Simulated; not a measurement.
Geometry relaxation, with input and output: CH6FNOSi

- system: CH6FNOSi
- method: RKS PBE0-D4/def2-TZVP

The geometry is a transition state displaced along its imaginary mode. The reaction was set up to form O5–H6 and H1–F7 and to break H1–Si2 and H6–F7 (atoms counted from 1 in the order of the input); sticks are drawn by distance alone. Figures and captions count atoms from 1; the log counts them from 0 in places.

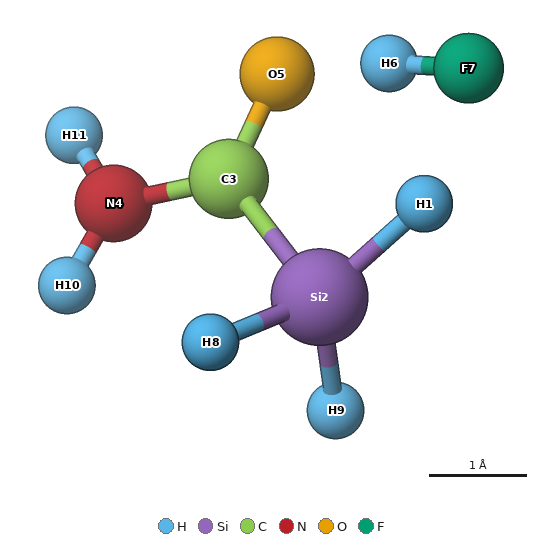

The structure as given in the input (ball-and-stick view, seen at a tilt; atoms are numbered from 1 in the order of the input). Bond lengths as drawn: C–N 1.33 Å, C–O 1.24 Å, C–Si 1.95 Å, F–H 1.00 Å, H–N 1.00 to 1.01 Å and H–Si 1.49 to 1.51 Å.

**Input**
```yaml
crystal:
  periodic: [false, false, false]
  atoms:
    - {symbol: H, position_ang: [-1.122630, -1.435673, -0.807250]}
    - {symbol: Si, position_ang: [0.284762, -0.975938, -0.926863]}
    - {symbol: C, position_ang: [0.048699, 0.461370, 0.363045]}
    - {symbol: N, position_ang: [0.977041, 1.374042, 0.613776]}
    - {symbol: O, position_ang: [-1.006198, 0.571526, 1.007105]}
    - {symbol: H, position_ang: [-1.847465, -0.386012, 0.547313]}
    - {symbol: F, position_ang: [-2.362498, -1.129652, 0.111362]}
    - {symbol: H, position_ang: [0.961896, -0.231962, -2.058685]}
    - {symbol: H, position_ang: [1.449016, -1.701723, -0.300981]}
    - {symbol: H, position_ang: [1.864269, 1.367906, 0.156716]}
    - {symbol: H, position_ang: [0.753208, 2.086117, 1.294562]}
basis:
  gaussian: {orbitals: def2-TZVP}
hamiltonian: {xc: pbe0, dispersion: d4}
relax: {f_tol: 0.005, max_steps: 200}
```

Hardware: 8 threads of AMD EPYC, 31 GiB of memory available, shared host.

Run as:
```bash
dft run in.yaml --threads 8 --pin off --events-out ev --progress --plain --max-ram 19148MiB
```

**Output**
```
Functional definition: PBE0
  name "PBE0"
  cite "Adamo & Barone, J. Chem. Phys. 110, 6158 (1999) doi:10.1063/1.478522"
  cite "Perdew, Burke & Ernzerhof, Phys. Rev. Lett. 77, 3865 (1996) doi:10.1103/PhysRevLett.77.3865"
  parent pbe
  parameter a = 0.25
  parameter kappa = 0.804
  parameter beta = 0.06672455060314922
  exchange = (1 - a)*pbe_x(kappa = kappa, mu = beta*pi^2/3) + a*exact_x
  correlation = pbe_c(beta = beta)
1174 factors; their error is unknown
mean field evaluation 1: about -15251.6545 eV, gradient 6.2e1 eV
mean field evaluation 2: about -15245.6992 eV, gradient 8.5e1 eV
mean field evaluation 4: about -15258.0819 eV, gradient 5.9e0 eV
mean field evaluation 8: about -15258.1964 eV, gradient 3.8e-1 eV
mean field evaluation 16: about -15258.1965 eV, gradient 2.3e-5 eV
mean field -15258.19652553 eV, -560.7283799363 hartree, gradient 2.3e-5 eV, S^2 0.000000; 0 other end points of the search recorded, 0 dependent functions left out
the calculation of the forces begins
reference -15258.19655470 eV, -560.7283810082 hartree; 25, 25 occupied and 172, 172 virtual orbitals, 1174 factors
relax step   1: F+E_penalty+E_count = -15258.36705254 eV  Δ(F+E_penalty+E_count) = +0.000e0 eV  max|allowed force component| = 1.532e0 eV/Å  Δτ_max = 0.0000 Å  (29 SCF iters, accepted)
these checks for a lower state are left out or cut short: starts, cluster_reference, orbital_swaps, neighbouring_geometries, increment
1174 factors; their error is unknown
mean field -15258.57089531 eV, -560.7421377719 hartree, gradient 9.5e-6 eV, S^2 0.000000; 0 other end points of the search recorded, 0 dependent functions left out
[... from here on the field's lines of each further geometry are left out, up to the last ...]
relax step   2: F+E_penalty+E_count = -15258.73925089 eV  Δ(F+E_penalty+E_count) = -3.722e-1 eV  max|allowed force component| = 1.108e0 eV/Å  Δτ_max = 0.1416 Å  (32 SCF iters, accepted)
relax step   3: F+E_penalty+E_count = -15259.04628088 eV  Δ(F+E_penalty+E_count) = -3.070e-1 eV  max|allowed force component| = 7.185e-1 eV/Å  Δτ_max = 0.2000 Å  (32 SCF iters, accepted)
relax step   4: F+E_penalty+E_count = -15259.10781505 eV  Δ(F+E_penalty+E_count) = -6.153e-2 eV  max|allowed force component| = 6.153e-1 eV/Å  Δτ_max = 0.1493 Å  (32 SCF iters, accepted)
relax step   5: F+E_penalty+E_count = -15259.14799352 eV  Δ(F+E_penalty+E_count) = -4.018e-2 eV  max|allowed force component| = 1.873e-1 eV/Å  Δτ_max = 0.1037 Å  (32 SCF iters, accepted)
relax step   6: F+E_penalty+E_count = -15259.15469250 eV  Δ(F+E_penalty+E_count) = -6.699e-3 eV  max|allowed force component| = 1.634e-1 eV/Å  Δτ_max = 0.0506 Å  (32 SCF iters, accepted)
relax step   7: F+E_penalty+E_count = -15259.16496995 eV  Δ(F+E_penalty+E_count) = -1.028e-2 eV  max|allowed force component| = 3.741e-1 eV/Å  Δτ_max = 0.1997 Å  (31 SCF iters, accepted)
relax step   8: F+E_penalty+E_count = -15259.16900102 eV  Δ(F+E_penalty+E_count) = -4.031e-3 eV  max|allowed force component| = 4.706e-1 eV/Å  Δτ_max = 0.1908 Å  (32 SCF iters, accepted)
relax step   9: F+E_penalty+E_count = -15259.18092298 eV  Δ(F+E_penalty+E_count) = -1.192e-2 eV  max|allowed force component| = 2.564e-1 eV/Å  Δτ_max = 0.0196 Å  (33 SCF iters, accepted)
relax step  10: F+E_penalty+E_count = -15259.19860001 eV  Δ(F+E_penalty+E_count) = -1.768e-2 eV  max|allowed force component| = 2.813e-1 eV/Å  Δτ_max = 0.2000 Å  (32 SCF iters, accepted)
relax step  11: F+E_penalty+E_count = -15259.21036721 eV  Δ(F+E_penalty+E_count) = -1.177e-2 eV  max|allowed force component| = 2.603e-1 eV/Å  Δτ_max = 0.1951 Å  (32 SCF iters, accepted)
relax step  12: F+E_penalty+E_count = -15259.21845067 eV  Δ(F+E_penalty+E_count) = -8.083e-3 eV  max|allowed force component| = 2.745e-1 eV/Å  Δτ_max = 0.1386 Å  (31 SCF iters, accepted)
relax step  13: F+E_penalty+E_count = -15259.22845325 eV  Δ(F+E_penalty+E_count) = -1.000e-2 eV  max|allowed force component| = 2.643e-1 eV/Å  Δτ_max = 0.1378 Å  (30 SCF iters, accepted)
relax step  14: F+E_penalty+E_count = -15259.23362962 eV  Δ(F+E_penalty+E_count) = -5.176e-3 eV  max|allowed force component| = 5.586e-1 eV/Å  Δτ_max = 0.1443 Å  (31 SCF iters, accepted)
relax step  15: F+E_penalty+E_count = -15259.24091776 eV  Δ(F+E_penalty+E_count) = -7.288e-3 eV  max|allowed force component| = 1.547e-1 eV/Å  Δτ_max = 0.0382 Å  (32 SCF iters, accepted)
relax step  16: F+E_penalty+E_count = -15259.24183009 eV  Δ(F+E_penalty+E_count) = -9.123e-4 eV  max|allowed force component| = 1.933e-1 eV/Å  Δτ_max = 0.0305 Å  (32 SCF iters, accepted)
relax step  17: F+E_penalty+E_count = -15259.24313803 eV  Δ(F+E_penalty+E_count) = -1.308e-3 eV  max|allowed force component| = 2.985e-2 eV/Å  Δτ_max = 0.0194 Å  (33 SCF iters, accepted)
relax step  18: F+E_penalty+E_count = -15259.24332798 eV  Δ(F+E_penalty+E_count) = -1.900e-4 eV  max|allowed force component| = 1.902e-2 eV/Å  Δτ_max = 0.0107 Å  (33 SCF iters, accepted)
relax step  19: F+E_penalty+E_count = -15259.24341994 eV  Δ(F+E_penalty+E_count) = -9.196e-5 eV  max|allowed force component| = 1.054e-2 eV/Å  Δτ_max = 0.0099 Å  (33 SCF iters, accepted)
relax step  20: F+E_penalty+E_count = -15259.24343241 eV  Δ(F+E_penalty+E_count) = -1.247e-5 eV  max|allowed force component| = 5.708e-3 eV/Å  Δτ_max = 0.0052 Å  (34 SCF iters, accepted)
the calculation of the forces begins
reference -15259.07361436 eV, -560.7606123560 hartree; 25, 25 occupied and 172, 172 virtual orbitals, 1174 factors
relax step  21: F+E_penalty+E_count = -15259.24343518 eV  Δ(F+E_penalty+E_count) = -2.767e-6 eV  max|allowed force component| = 1.486e-3 eV/Å  Δτ_max = 0.0014 Å  (34 SCF iters, accepted)
1174 factors; their error is unknown
mean field evaluation 160: about -15259.0734 eV, gradient 3.5e-1 eV
```

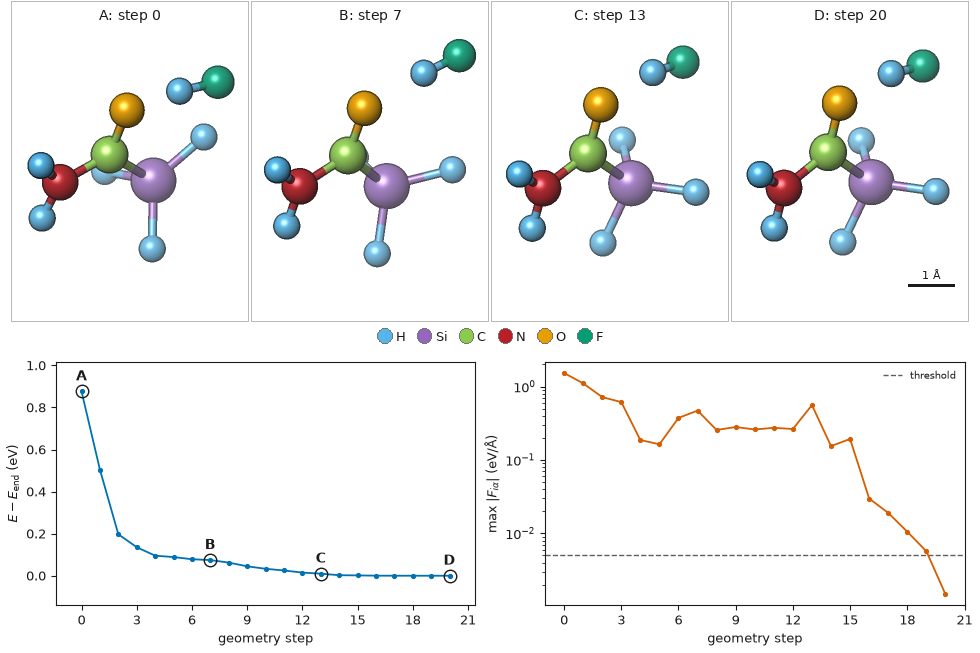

Frames of the relaxation (ball-and-stick view, seen at a tilt) above the curves, on which the letters mark them (the first geometry is step 0 here and step 1 in the log).

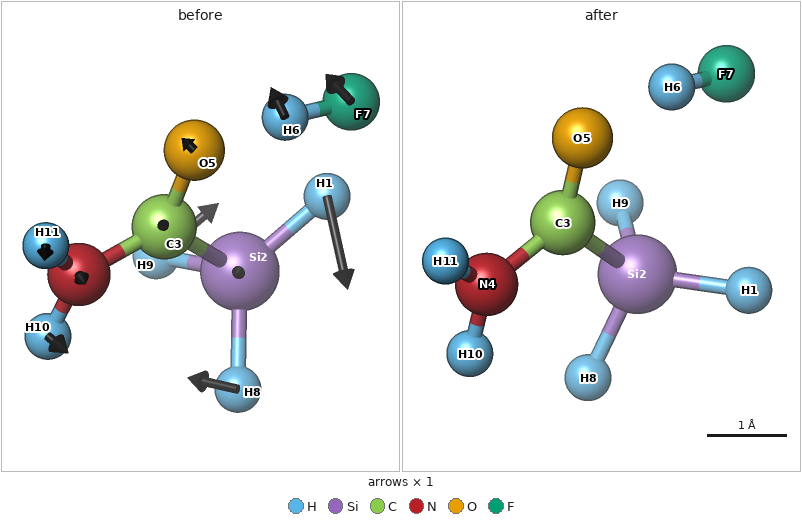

Before (left) and after (right) the relaxation, at one scale (ball-and-stick view, seen at a tilt). The black arrows give the displacements, at true length. The atom that moves furthest after the best rigid fit is H1 (1.25 Å). By element the largest moves are H 1.25 Å, F 0.61 Å, O 0.23 Å, N 0.21 Å, Si 0.15 Å, C 0.12 Å. Among the contacts that change: H6–F7 1.004 → 0.966 Å, Si2–H9 1.508 → 1.476 Å, Si2–H8 1.514 → 1.493 Å, C3–N4 1.326 → 1.341 Å. Among the angles that change: H1–Si2–H8 129.5° → 109.2°, H1–Si2–C3 93.5° → 109.7°, C3–Si2–H9 100.0° → 109.7°. The energy falls by 0.876 eV in 20 geometry steps. Largest force component: 1.5 eV/Å at the start, 0.0015 eV/Å at the end. (Atoms are counted from 1 in the order of the input.)

```
mean field -15259.07358414 eV, -560.7606112457 hartree, gradient 1.7e-5 eV, S^2 0.000000; 1 other end points of the search recorded, 0 dependent functions left out
the calculation of the forces begins
reference -15259.07361436 eV, -560.7606123560 hartree; 25, 25 occupied and 172, 172 virtual orbitals, 1174 factors
Total energy: -15259.24346539 eV, -560.7668542665 hartree
Atom 0 at    -0.805780    -0.852583    -1.863835 Å, force     0.000016     0.000239     0.000095 eV/Å
Atom 1 at     0.289120    -0.854988    -0.873671 Å, force    -0.000024    -0.000524    -0.000114 eV/Å
Atom 2 at    -0.003653     0.553581     0.426679 Å, force    -0.000574     0.001013     0.001486 eV/Å
Atom 3 at     0.921939     1.522839     0.471860 Å, force     0.000221    -0.000276    -0.000389 eV/Å
Atom 4 at    -0.976776     0.581203     1.181553 Å, force     0.000759     0.000016    -0.000579 eV/Å
Atom 5 at    -1.831225    -0.645423     0.886758 Å, force     0.000081     0.000016    -0.000041 eV/Å
Atom 6 at    -2.161310    -1.469620     0.504847 Å, force    -0.000418    -0.000773    -0.000256 eV/Å
Atom 7 at     1.565522    -0.480559    -1.550840 Å, force     0.000288     0.000207     0.000044 eV/Å
Atom 8 at     0.467999    -2.144362    -0.177385 Å, force    -0.000200     0.000150     0.000029 eV/Å
Atom 9 at     1.719397     1.511454    -0.137930 Å, force    -0.000160    -0.000288    -0.000386 eV/Å
Atom 10 at     0.814867     2.278460     1.132064 Å, force     0.000010     0.000221     0.000112 eV/Å
Dipole moment:     0.937784     0.646884    -0.211571 e Å
```

**Trajectory as extended XYZ (Å, eV, eV/Å), 10 of the 21 frames kept, from step=1 to step=21**
```
11
Properties=species:S:1:pos:R:3:forces:R:3 step=1 energy=-15258.36705
H    -1.1226   -1.4357   -0.8073    0.5690  -0.6788  -1.0285
Si    0.2848   -0.9759   -0.9269    1.5318   0.9393   0.3484
C     0.0487    0.4614    0.3630    0.0112   0.2811   0.2143
N     0.9770    1.3740    0.6138    0.3617   0.1811  -0.0374
O    -1.0062    0.5715    1.0071   -0.4075  -0.1851   0.0505
H    -1.8475   -0.3860    0.5473   -0.2546   0.1565   0.2963
F    -2.3625   -1.1297    0.1114   -1.2883  -0.1933   0.4643
H     0.9619   -0.2320   -2.0587   -0.5107  -0.3681  -0.0166
H     1.4490   -1.7017   -0.3010   -0.4314  -0.2101  -0.1501
H     1.8643    1.3679    0.1567    0.2567   0.0714  -0.0969
H     0.7532    2.0861    1.2946    0.1621   0.0060  -0.0443
11
Properties=species:S:1:pos:R:3:forces:R:3 step=3 energy=-15259.04628
H    -0.9602   -1.5452   -1.0383    0.4463  -0.0248  -0.2665
Si    0.3691   -0.8990   -0.8973    0.0187   0.1955   0.1857
C     0.0614    0.5300    0.3889    0.5137   0.1213  -0.1546
N     1.0271    1.4283    0.6389    0.2413  -0.0037  -0.1356
O    -0.9963    0.6230    0.9971   -0.7185  -0.2350   0.1918
H    -2.0177   -0.4758    0.5872   -0.1899   0.0058   0.0257
F    -2.5720   -1.1802    0.2336   -0.1878   0.1018   0.2493
H     0.9167   -0.2645   -2.1337   -0.0421  -0.1279   0.0788
H     1.4068   -1.7716   -0.2751   -0.0721   0.0134  -0.1301
H     1.9188    1.4049    0.1765   -0.0417   0.0016   0.0035
H     0.8464    2.1502    1.3223    0.0321  -0.0482  -0.0480
11
Properties=species:S:1:pos:R:3:forces:R:3 step=5 energy=-15259.14799
H    -0.8333   -1.5753   -1.2133    0.0090   0.0319   0.0028
Si    0.4161   -0.8611   -0.8952    0.0037  -0.0838  -0.0796
C     0.0463    0.5427    0.3830    0.1873  -0.0801  -0.1063
N     1.0363    1.4191    0.6244   -0.0127   0.0901   0.0714
O    -1.0249    0.6260    0.9731   -0.1823   0.0131   0.0298
H    -2.1653   -0.4671    0.6387    0.0662   0.0020   0.1019
F    -2.7252   -1.2044    0.4220   -0.0679   0.0258  -0.0078
H     1.0117   -0.2390   -2.1055    0.0391   0.0444  -0.0031
H     1.4265   -1.7640   -0.2884    0.0049   0.0067   0.0308
H     1.9219    1.3763    0.1527   -0.0351  -0.0381  -0.0273
H     0.8901    2.1470    1.3087   -0.0121  -0.0120  -0.0127
11
Properties=species:S:1:pos:R:3:forces:R:3 step=8 energy=-15259.16900
H    -0.8534   -1.3148   -1.5031    0.3042   0.1097   0.0954
Si    0.4395   -0.8514   -0.9174   -0.0113  -0.3626  -0.2611
C     0.0658    0.5123    0.3732   -0.1295   0.4706   0.4155
N     0.9980    1.4698    0.5582    0.0894  -0.3783  -0.3789
O    -0.9645    0.5187    1.0481    0.1599  -0.0968  -0.1449
H    -2.1180   -0.5579    0.7814    0.1198   0.1316   0.0550
F    -2.7407   -1.2349    0.5515   -0.0947  -0.1367  -0.0469
H     1.3506   -0.2591   -1.9543   -0.1276  -0.1337   0.1725
H     1.1514   -1.9511   -0.1874   -0.1435   0.2044  -0.1690
H     1.8307    1.4969   -0.0133   -0.2043   0.0921   0.2283
H     0.8408    2.1714    1.2630    0.0375   0.0996   0.0342
11
Properties=species:S:1:pos:R:3:forces:R:3 step=10 energy=-15259.19860
H    -0.8370   -1.1656   -1.6249   -0.0006   0.0057  -0.0485
Si    0.4190   -0.8480   -0.9212   -0.0534   0.0058   0.0648
C     0.0533    0.5258    0.3904    0.2813  -0.0647  -0.1664
N     0.9750    1.4942    0.5238   -0.0895   0.0407   0.0699
O    -0.9473    0.5068    1.0962   -0.2227   0.0244   0.1088
H    -2.0596   -0.5981    0.8265    0.0139   0.0108   0.0196
F    -2.6467   -1.3053    0.5755    0.0270  -0.0153  -0.0114
H     1.4588   -0.3269   -1.8501   -0.0001  -0.0068   0.0067
H     0.9548   -2.0170   -0.1860   -0.0121  -0.0170  -0.0009
H     1.8031    1.5157   -0.0416    0.0188   0.0238  -0.0460
H     0.8267    2.2185    1.2113    0.0373  -0.0075   0.0033
11
Properties=species:S:1:pos:R:3:forces:R:3 step=12 energy=-15259.21845
H    -0.8193   -0.9469   -1.8010    0.2277   0.0193   0.1195
Si    0.3718   -0.8440   -0.9112   -0.0605  -0.1220   0.0105
C     0.0401    0.5432    0.4034    0.2116  -0.1744  -0.2745
N     0.9470    1.5298    0.4830   -0.1415   0.1400   0.2252
O    -0.9396    0.5157    1.1403   -0.1408   0.0910   0.1250
H    -1.9546   -0.6539    0.8787   -0.0674  -0.1622  -0.0383
F    -2.4475   -1.4281    0.5945    0.1367   0.1645   0.0367
H     1.5907   -0.4285   -1.6846   -0.1814  -0.0878   0.1053
H     0.6375   -2.1102   -0.1619   -0.0440   0.2318  -0.1722
H     1.7548    1.5597   -0.1080    0.0653  -0.0523  -0.1054
H     0.8192    2.2631    1.1669   -0.0055  -0.0479  -0.0316
11
Properties=species:S:1:pos:R:3:forces:R:3 step=14 energy=-15259.23363
H    -0.8083   -0.8251   -1.8704    0.0897  -0.0023   0.0702
Si    0.3025   -0.8419   -0.8878    0.0051  -0.1350  -0.0508
C     0.0104    0.5675    0.4043   -0.0268  -0.0702  -0.0223
N     0.9376    1.5333    0.4795    0.0091   0.0792   0.0377
O    -0.9810    0.5859    1.1340   -0.0663   0.0018   0.0247
H    -1.8639   -0.6681    0.8863   -0.0843  -0.4699  -0.1520
F    -2.1889   -1.5321    0.5715    0.1691   0.5586   0.1617
H     1.5891   -0.5078   -1.5729   -0.0650  -0.0048   0.0267
H     0.4392   -2.1335   -0.1712    0.0058   0.1144  -0.0735
H     1.7461    1.5365   -0.1161   -0.0199  -0.0413  -0.0078
H     0.8174    2.2853    1.1428   -0.0165  -0.0305  -0.0145
11
Properties=species:S:1:pos:R:3:forces:R:3 step=17 energy=-15259.24314
H    -0.8085   -0.8563   -1.8592    0.0027   0.0062  -0.0066
Si    0.2955   -0.8513   -0.8793   -0.0121  -0.0177   0.0013
C    -0.0007    0.5557    0.4197   -0.0115   0.0298   0.0298
N     0.9261    1.5237    0.4761    0.0135  -0.0034  -0.0186
O    -0.9797    0.5835    1.1669    0.0122  -0.0160  -0.0139
H    -1.8375   -0.6511    0.8854   -0.0014   0.0283   0.0156
F    -2.1782   -1.4773    0.5226   -0.0013  -0.0225  -0.0151
H     1.5687   -0.4831   -1.5642    0.0018   0.0070  -0.0010
H     0.4720   -2.1372   -0.1766    0.0056  -0.0075   0.0040
H     1.7279    1.5154   -0.1281   -0.0020  -0.0048  -0.0031
H     0.8146    2.2780    1.1369   -0.0075   0.0007   0.0077
11
Properties=species:S:1:pos:R:3:forces:R:3 step=19 energy=-15259.24342
H    -0.8057   -0.8535   -1.8633   -0.0013  -0.0004  -0.0011
Si    0.2905   -0.8544   -0.8746   -0.0042  -0.0012   0.0033
C    -0.0038    0.5538    0.4259    0.0093  -0.0008  -0.0092
N     0.9226    1.5223    0.4724   -0.0065   0.0009   0.0055
O    -0.9781    0.5818    1.1791    0.0007   0.0023   0.0027
H    -1.8330   -0.6452    0.8868   -0.0045  -0.0105  -0.0039
F    -2.1648   -1.4705    0.5086    0.0050   0.0089   0.0024
H     1.5659   -0.4796   -1.5533    0.0012   0.0016   0.0007
H     0.4706   -2.1432   -0.1777   -0.0008  -0.0013   0.0004
H     1.7207    1.5108   -0.1365   -0.0003  -0.0013  -0.0009
H     0.8150    2.2777    1.1327    0.0013   0.0018   0.0001
11
Properties=species:S:1:pos:R:3:forces:R:3 step=21 energy=-15259.24344
H    -0.8058   -0.8526   -1.8638    0.0000   0.0002   0.0001
Si    0.2891   -0.8550   -0.8737    0.0000  -0.0005  -0.0001
C    -0.0037    0.5536    0.4267   -0.0006   0.0010   0.0015
N     0.9219    1.5228    0.4719    0.0002  -0.0003  -0.0004
O    -0.9768    0.5812    1.1816    0.0008   0.0000  -0.0006
H    -1.8312   -0.6454    0.8868    0.0001   0.0000   0.0000
F    -2.1613   -1.4696    0.5048   -0.0004  -0.0008  -0.0003
H     1.5655   -0.4806   -1.5508    0.0003   0.0002   0.0000
H     0.4680   -2.1444   -0.1774   -0.0002   0.0001   0.0000
H     1.7194    1.5115   -0.1379   -0.0002  -0.0003  -0.0004
H     0.8149    2.2785    1.1321    0.0000   0.0002   0.0001
```

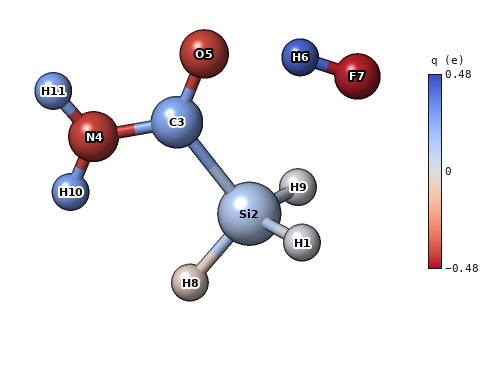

Mulliken charges, as the colour of each atom (ball-and-stick view, seen at a tilt; atoms are numbered from 1 in the order of the input; Mulliken charges depend strongly on the basis). By element: H −0.05 to +0.41, Si +0.11, C +0.24, N −0.40, O −0.40 and F −0.45 e.

**Summary**

| quantity | value |
| --- | --- |
| outcome | converged |
| total energy | −15259.2435 eV |
| mean-field energy | −15259.0736 eV |
| dispersion energy | −0.1699 eV |
| SCF solution under orbital rotations | stable |
| largest force (length of the vector) at the end | 0.002 eV/Å |
| dipole moment | 5.57 D |
| wall time | 15 s (CPU time 94 s) |
| peak memory | 0.5 GiB |
